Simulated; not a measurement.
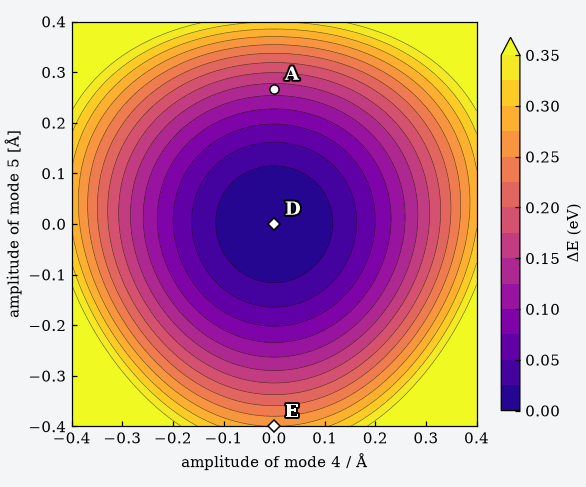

LiNbO2 (P6_3/mmc, No. 194; 8 atoms in the cell). 
- The energy is mapped over two normal modes frozen in (zone-centre modes of the 8-atom cell of this scan).
- First axis: amplitude of mode 4 (65 cm⁻¹), largest displacement. Second axis: amplitude of mode 5 (65 cm⁻¹), largest displacement.
- Nothing is relaxed (the cell and all other modes fixed).
- The scan uses a 7 × 7 grid; 28 points were computed and 21 follow by symmetry.
- Points are written as (first, second).
- Energies: eV per cell, counted from the lowest grid point.
- The calculation used an electronic-structure code, DFT PBE, scalar-relativistic, plane waves, PAW. Settings: cutoff 520 eV, k-mesh 12×12×4 in the order of the run's cell vectors, gaussian smearing 0.05 eV, no spin polarisation.

In the figure: filled contours, one colour for all values above the top of the scale, lettered points. Between grid points the surface is interpolated.

Question: Is D the lowest point of the computed grid?

Answer: Yes. D, at (0.000 Å, 0.000 Å), has the lowest energy of the grid.

Question: What kind of point is each of A, D: minimum, saddle, maximum or slope?

Answer: A: on a slope; D: minimum. (In these two coordinates alone; a stationary point may lie a little off the grid point.)

Question: Rank the lettered points by energy, lowest first.

Answer: D (0.000 eV), A (0.138 eV), E (0.275 eV).

PAW datasets: the set soft_1.

A run of the calculation behind this (8 atoms in its input) took 17 min (wall time) on 2 threads of Arm Neoverse N1. The command was `dft run input.yaml --threads 2 --pin off --max-ram 4096MiB --backend cpu --events-out ev --progress --plain --runs-dir out`. The host was shared with other jobs. The program was a development build.
